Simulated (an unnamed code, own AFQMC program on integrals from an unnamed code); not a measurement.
# NHO (triplet): quantum Monte Carlo beside coupled cluster at angle O2–N1–H3 = 91.3°, cc-pVDZ

How near does AFQMC come to the top of the ladder for NHO (triplet)?

Method: cc-pVDZ, frozen cores; program: unnamed code, Gaussian basis, and an in-house AFQMC program on its integrals; all values are calculated.

The runs, in order: PBE (unrestricted); r2SCAN (unrestricted); PBE0 (unrestricted); B3LYP (unrestricted); wB97M-V (unrestricted); B2PLYP (unrestricted); CCSD(T) on UHF; CCSDT(Q) on UHF; Phaseless AFQMC, CISD trial on UHF; Phaseless AFQMC, single-determinant trial on UHF; Free-projection AFQMC, CISD trial on UHF.

### Step 1. The geometry

The geometry derives from a PBE0/def2-TZVP stationary point (not a proven minimum). One angle is set to the value named; bond lengths are kept.

3 atoms, charge 0, spin multiplicity 3.

Atoms are counted from 1 here; the program's logs count them from 0.

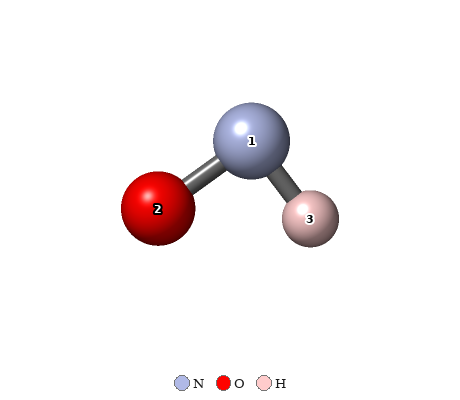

The structure; nitrogen light blue, oxygen red, hydrogen pink; atoms are numbered from 1 in the order of the file.

### Step 2. PBE (unrestricted)

The input, in.yaml:

```yaml
crystal:
  periodic: [false, false, false]
  atoms:
    - {symbol: N, position_ang: [0.000000, -0.277738, 0.560930]}
    - {symbol: O, position_ang: [0.000000, 0.201744, -0.553349]}
    - {symbol: H, position_ang: [0.000000, 0.657198, 0.988632]}
basis:
  gaussian: {orbitals: cc-pVDZ}
magnetization: {spin_polarized: true, initial_magnetization: 2}
hamiltonian: {xc: {name: PBE}}
output: {orbitals: {seedname: orbitals}}
```

Started as:

```bash
dft run in.yaml --threads 1 --pin off --events-out ev --progress --plain --max-ram 1382MiB
```

The program printed:

```text
Functional definition: PBE
  name "PBE"
  cite "Perdew, Burke & Ernzerhof, Phys. Rev. Lett. 77, 3865 (1996) doi:10.1103/PhysRevLett.77.3865"
  parent pbe
  parameter kappa = 0.804
  parameter beta = 0.06672455060314922
  exchange = pbe_x(kappa = kappa, mu = beta*pi^2/3)
  correlation = pbe_c(beta = beta)
391 factors; their error is unknown
mean field evaluation 1: about -3544.2886 eV, gradient 2.0e1 eV
mean field evaluation 2: about -3542.5015 eV, gradient 2.8e1 eV
mean field evaluation 4: about -3545.9275 eV, gradient 1.3e0 eV
mean field evaluation 8: about -3545.9106 eV, gradient 8.7e-3 eV
mean field -3545.91058112 eV, -130.3098103518 hartree, gradient 7.9e-5 eV, S^2 2.002575; 0 other end points of the search recorded, 0 dependent functions left out
reference -3545.91059511 eV, -130.3098108659 hartree; 9, 7 occupied and 24, 26 virtual orbitals, 391 factors
Total energy: -3545.91059511 eV, -130.3098108659 hartree
```

Run time: 0.27 s. Hardware: 1 thread of Intel Xeon 6975P-C (Granite Rapids), shared host.

From the report: ⟨S²⟩ of the determinant 2.003 (pure triplet: 2.00).

### Step 3. r2SCAN (unrestricted)

in.yaml: that of step 2 with these lines changed.

```diff
@@ -9,3 +9,2 @@
 magnetization: {spin_polarized: true, initial_magnetization: 2}
-hamiltonian: {xc: {name: PBE}}
-output: {orbitals: {seedname: orbitals}}
+hamiltonian: {xc: {name: r2SCAN}}
```

Launched as before.

The program printed:

```text
Functional definition: r2SCAN
  name "r2SCAN"
  cite "Furness, Kaplan, Ning, Perdew & Sun, J. Phys. Chem. Lett. 11, 8208 (2020) doi:10.1021/acs.jpclett.0c02405"
  cite "Furness, Kaplan, Ning, Perdew & Sun, J. Phys. Chem. Lett. 11, 9248 (2020) doi:10.1021/acs.jpclett.0c03077"
  parent r2scan
  parameter k0 = 0.174
  parameter k1 = 0.065
  parameter a1 = 4.9479
  exchange = r2scan_x(k0 = k0, k1 = k1, a1 = a1)
  correlation = r2scan_c
391 factors; their error is unknown
mean field evaluation 1: about -3546.6951 eV, gradient 1.7e1 eV
mean field evaluation 2: about -3546.1815 eV, gradient 2.1e1 eV
mean field evaluation 4: about -3547.9545 eV, gradient 1.3e0 eV
mean field evaluation 8: about -3547.9422 eV, gradient 1.8e-2 eV
mean field -3547.94221940 eV, -130.3844716814 hartree, gradient 5.3e-5 eV, S^2 2.006461; 0 other end points of the search recorded, 0 dependent functions left out
reference -3547.94222327 eV, -130.3844718237 hartree; 9, 7 occupied and 24, 26 virtual orbitals, 391 factors
Total energy: -3547.94222327 eV, -130.3844718237 hartree
```

Run time: 0.54 s. Hardware: 1 thread of Intel Xeon 6975P-C (Granite Rapids), shared host.

From the report: ⟨S²⟩ of the determinant 2.006 (pure triplet: 2.00).

### Step 4. PBE0 (unrestricted)

in.yaml: that of step 3 with these lines changed.

```diff
@@ -9,2 +9,3 @@
 magnetization: {spin_polarized: true, initial_magnetization: 2}
-hamiltonian: {xc: {name: r2SCAN}}
+hamiltonian: {xc: {name: PBE0}}
+output: {orbitals: {seedname: orbitals}}
```

Same command.

The program printed:

```text
Functional definition: PBE0
  name "PBE0"
  cite "Adamo & Barone, J. Chem. Phys. 110, 6158 (1999) doi:10.1063/1.478522"
  cite "Perdew, Burke & Ernzerhof, Phys. Rev. Lett. 77, 3865 (1996) doi:10.1103/PhysRevLett.77.3865"
  parent pbe
  parameter a = 0.25
  parameter kappa = 0.804
  parameter beta = 0.06672455060314922
  exchange = (1 - a)*pbe_x(kappa = kappa, mu = beta*pi^2/3) + a*exact_x
  correlation = pbe_c(beta = beta)
311 factors; integrals over basis functions are off by at most 1.4e-3 eV
mean field evaluation 1: about -3544.9638 eV, gradient 1.4e1 eV
mean field evaluation 2: about -3545.2226 eV, gradient 1.2e1 eV
mean field evaluation 4: about -3545.8312 eV, gradient 1.2e0 eV
mean field evaluation 8: about -3545.8346 eV, gradient 1.7e-2 eV
mean field evaluation 16: about -3545.8346 eV, gradient 4.6e-6 eV
mean field -3545.83458981 eV, -130.3070177227 hartree, gradient 4.6e-6 eV, S^2 2.005672; 0 other end points of the search recorded, 0 dependent functions left out
reference -3545.83459980 eV, -130.3070180896 hartree; 9, 7 occupied and 24, 26 virtual orbitals, 311 factors
Total energy: -3545.83459980 eV, -130.3070180896 hartree
```

Run time: 0.3 s. Hardware: 1 thread of Intel Xeon 6975P-C (Granite Rapids), shared host.

From the report: ⟨S²⟩ of the determinant 2.006 (pure triplet: 2.00).

### Step 5. B3LYP (unrestricted)

in.yaml: that of step 4 with these lines changed.

```diff
@@ -9,3 +9,2 @@
 magnetization: {spin_polarized: true, initial_magnetization: 2}
-hamiltonian: {xc: {name: PBE0}}
-output: {orbitals: {seedname: orbitals}}
+hamiltonian: {xc: {name: B3LYP}}
```

The command is unchanged.

The program printed, cut to the lines that bear on the results:

```text
Functional definition: B3LYP
  name "B3LYP"
  cite "Stephens, Devlin, Chabalowski & Frisch, J. Phys. Chem. 98, 11623 (1994) doi:10.1021/j100096a001"
  cite "Becke, Phys. Rev. A 38, 3098 (1988) doi:10.1103/PhysRevA.38.3098"
  cite "Lee, Yang & Parr, Phys. Rev. B 37, 785 (1988) doi:10.1103/PhysRevB.37.785"
  cite "Vosko, Wilk & Nusair, Can. J. Phys. 58, 1200 (1980) doi:10.1139/p80-159"
[...]
311 factors; integrals over basis functions are off by at most 1.4e-3 eV
[...]
mean field -3549.57326260 eV, -130.4444114135 hartree, gradient 3.3e-5 eV, S^2 2.005194; 0 other end points of the search recorded, 0 dependent functions left out
reference -3549.57337564 eV, -130.4444155675 hartree; 9, 7 occupied and 24, 26 virtual orbitals, 311 factors
Total energy: -3549.57337564 eV, -130.4444155675 hartree
```

It took 0.3 s on 1 thread of Intel Xeon 6975P-C (Granite Rapids), shared host.

From the report: ⟨S²⟩ of the determinant 2.005 (pure triplet: 2.00).

### Step 6. wB97M-V (unrestricted)

in.yaml: that of step 5 with these lines changed.

```diff
@@ -9,2 +9,3 @@
 magnetization: {spin_polarized: true, initial_magnetization: 2}
-hamiltonian: {xc: {name: B3LYP}}
+hamiltonian: {xc: {name: wB97M-V}}
+output: {orbitals: {seedname: orbitals}}
```

The command is unchanged.

The program printed, cut to the lines that bear on the results:

```text
Functional definition: wB97M-V
  name "wB97M-V"
  cite "Mardirossian & Head-Gordon, J. Chem. Phys. 144, 214110 (2016) doi:10.1063/1.4952647"
  cite "Becke, J. Chem. Phys. 107, 8554 (1997) doi:10.1063/1.475007"
  cite "Vydrov & Van Voorhis, J. Chem. Phys. 133, 244103 (2010) doi:10.1063/1.3521275"
  # Of w^i u^j: cxij and so on, Table III.
[...]
  gx(w, u) = 1 - cx + cx01*u + cx10*w
  gss(w, u) = css00 + css04*u^4 + css10*w + css20*w^2 + css43*w^4*u^3
  gos(w, u) = cos00 + cos10*w + (cos20 + cos21*u)*w^2 + (cos60 + cos61*u)*w^6
[...]
      + integral(e_c_pw_mod_opposite_spin*gos(b97_w_opposite, b97_u_opposite)) + vv10(b, c)
311 factors; integrals over basis functions are off by at most 1.4e-3 eV
75 factors; integrals over basis functions are off by at most 7.3e-6 eV
[...]
mean field -3548.43371509 eV, -130.4025338149 hartree, gradient 8.5e-5 eV, S^2 2.004781; 0 other end points of the search recorded, 0 dependent functions left out
reference -3548.43373068 eV, -130.4025343878 hartree; 9, 7 occupied and 24, 26 virtual orbitals, 311 factors
Total energy: -3548.43373068 eV, -130.4025343878 hartree
```

Run time: 1 s. Hardware: 1 thread of Intel Xeon 6975P-C (Granite Rapids), shared host.

From the report: ⟨S²⟩ of the determinant 2.005 (pure triplet: 2.00).

### Step 7. B2PLYP (unrestricted)

in.yaml: that of step 6 with these lines changed.

```diff
@@ -9,3 +9,3 @@
 magnetization: {spin_polarized: true, initial_magnetization: 2}
-hamiltonian: {xc: {name: wB97M-V}}
-output: {orbitals: {seedname: orbitals}}
+hamiltonian: {xc: {name: B2PLYP}}
+correlation: {electrons: outside_noble_gas}
```

Launched as before.

The program printed, cut to the lines that bear on the results:

```text
Functional definition: B2PLYP
  name "B2PLYP"
  cite "Grimme, J. Chem. Phys. 124, 034108 (2006) doi:10.1063/1.2148954"
  cite "Becke, Phys. Rev. A 38, 3098 (1988) doi:10.1103/PhysRevA.38.3098"
  cite "Lee, Yang & Parr, Phys. Rev. B 37, 785 (1988) doi:10.1103/PhysRevB.37.785"
[...]
311 factors; integrals over basis functions are off by at most 1.4e-3 eV
[...]
mean field -3543.61611811 eV, -130.2254903912 hartree, gradient 3.9e-6 eV, S^2 2.010992; 0 other end points of the search recorded, 0 dependent functions left out
2 core orbitals not correlated: weight in the atoms' cores, before any rotation towards them, 1.000 or more for the frozen orbitals, at most 0.000 for the correlated occupied ones
reference -3543.61618849 eV, -130.2254929776 hartree; 7, 5 occupied and 24, 26 virtual orbitals, 311 factors
second order -10.42859092 eV of doubles, -0.00000000 eV of singles
Total energy: -3546.43190804 eV, -130.3289687625 hartree
```

Wall time 0.42 s (1 thread of Intel Xeon 6975P-C (Granite Rapids), shared host).

From the report: ⟨S²⟩ of the determinant 2.011 (pure triplet: 2.00).

### Step 8. CCSD(T) on UHF

in.yaml: that of step 7 with these lines changed.

```diff
@@ -9,3 +9,2 @@
 magnetization: {spin_polarized: true, initial_magnetization: 2}
-hamiltonian: {xc: {name: B2PLYP}}
-correlation: {electrons: outside_noble_gas}
+correlation: {method: ccsd_t, electrons: outside_noble_gas, hamiltonian_folder: ham}
```

Same command.

The program printed, cut to the lines that bear on the results:

```text
Functional definition: HF
  name "HF"
  cite "Fock, Z. Phys. 61, 126 (1930) doi:10.1007/BF01340294"
  parent pbe
[...]
311 factors; integrals over basis functions are off by at most 1.4e-3 eV
[...]
mean field -3531.76001366 eV, -129.7897865890 hartree, gradient 2.8e-6 eV, S^2 2.020517; 0 other end points of the search recorded, 0 dependent functions left out
2 core orbitals not correlated: weight in the atoms' cores, before any rotation towards them, 1.000 or more for the frozen orbitals, at most 0.000 for the correlated occupied ones
reference -3531.76001366 eV, -129.7897865890 hartree; 7, 5 occupied and 24, 26 virtual orbitals, 311 factors
second order -8.18230948 eV of doubles, -0.00000000 eV of singles
cycle   1  -8.40819943 eV  change   -2.3e-1 eV  update   8.2e-2
[...]
cycle  11  -8.83114495 eV  change    1.1e-6 eV  update   8.4e-6
perturbative correction -0.23494215 eV, -0.0086339646 hartree
Total energy: -3540.82610075 eV, -130.1229591445 hartree
```

Run time: 0.42 s. Hardware: 1 thread of Intel Xeon 6975P-C (Granite Rapids), shared host.

From the report: ⟨S²⟩ of the determinant 2.021 (pure triplet: 2.00); correlation -9.0661 eV; T1 0.036; largest double amplitude 0.08.

This run also writes the integrals to the folder ham.

(Part 1 of 2 ends here.)
